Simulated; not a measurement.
# Relaxation around Ni on the Li site in LiF

Ni on the Li site in LiF, a crystal with space group Fm3̄m: charge state +2, in a supercell of 54 atoms whose total spin moment was set to 3 μB. The atoms were relaxed with PBEsol.

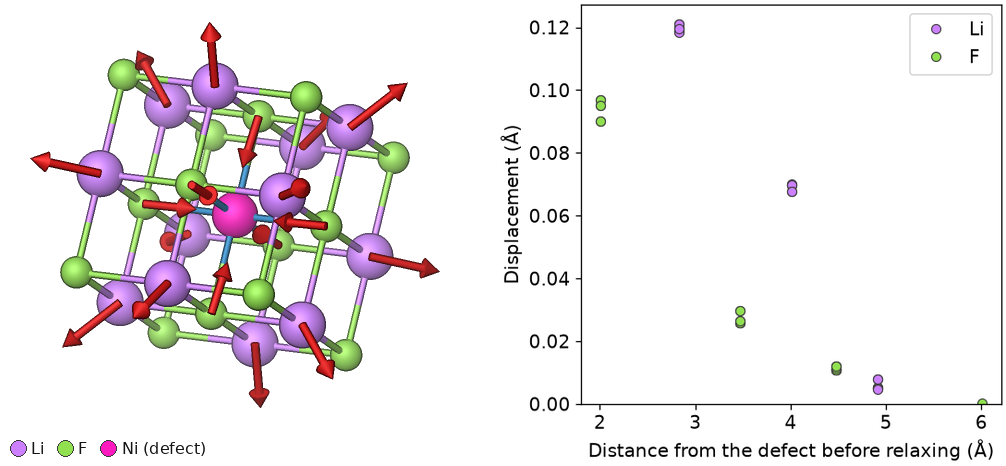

Left: the surroundings of the defect before relaxing, with arrows 12 times as long as the displacements. Right: how far each other atom moves.

The nearest neighbours of the Ni atom are six F. Their distance from it shrinks from 2.00 to 1.91 Å on average. The largest displacement of another atom is 0.12 Å; beyond 4.2 Å, half the shortest distance between a defect and its periodic image, no atom moves by more than 0.02 Å.

The run (relaxation of atoms, PBEsol, spin-polarised, Li26NiF27, 54 atoms, charge +2, k-mesh 1×1×1, cutoff 420 eV) took 96 s on 4 threads of Arm Neoverse V1, shared host.
